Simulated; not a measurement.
The calculation's input:

```
crystal:
  lattice:
    - [-0.2127856976, 2.8270099827, 2.8270099827]
    - [2.8270099827, -0.2127856976, 2.8270099827]
    - [3.0397956803, 3.0397956803, -0.4255713952]
  atoms:
    - { symbol: "Y", position: [0.0, 0.0, 0.0] }
    - { symbol: Te, position: [0.5, 0.5, 0.5] }
basis:
  ecutwfc: 420
kpoints:
  mp_grid: { grid: [12, 12, 12] }
hamiltonian:
  xc: pbesol
scf:
  occupations: { method: gaussian, width: 0.15 }
output:
  forces: true
  stress: true
  eigenvalues: true
  write_density: true
  write_potential: true
  elf: true
  volumetric_format: npy
```

Command:

```sh
dft run input.yaml --threads 1 --pin off --max-ram 2048MiB --backend cpu --events-out ev --progress --plain --runs-dir out
```

Below, planes, directions and counts refer to the conventional cell (a = 6.76 Å, b = 4.30 Å, c = 4.32 Å, α = 90.00°, β = 117.53°, γ = 90.00°).

Space group C2/m; changed on purpose from its base cell (engineering shear strain xz -0.1400, engineering shear strain yz -0.1400); computed without spin polarisation.

Theory: DFT PBEsol, scalar-relativistic, plane waves, PAW.

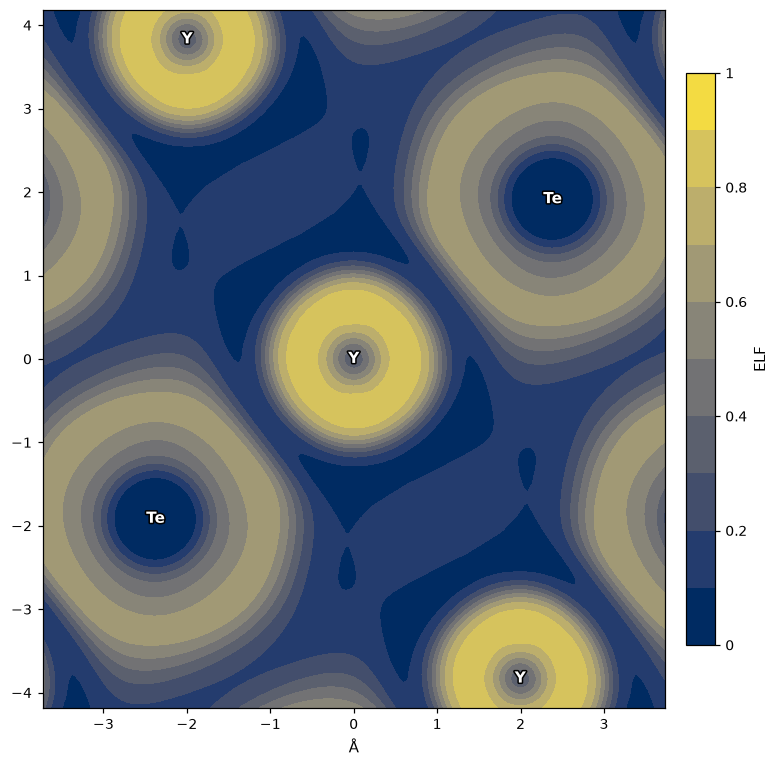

YTe. ELF on the (010) plane of the conventional cell.

In a PAW calculation such maps are meaningful between the atoms, not at the nuclei.

Read the bonding off the picture.

Answer.
- The plane passes through Y and Te nuclei.
- Y–Te (3.05 Å): the ELF peaks at about 0.65 in the valence shell of Te, 1.3 Å from its nucleus, and is about 0.35 at the midpoint.
- The features right at Y lie inside the PAW spheres, where the map follows smoothed inner orbitals and isn't to be read closely.

Metal or insulator at this level of theory?

Answer. It is metallic or semimetallic at this level of theory: no gap opens.

The PBEsol single point behind this (2 atoms in its input) took 9.4 s of wall time on one thread of AMD EPYC 9R45 (Zen 5), with a peak memory of 0.69 GiB. The host was shared, so the time is rough. The program was a development build.
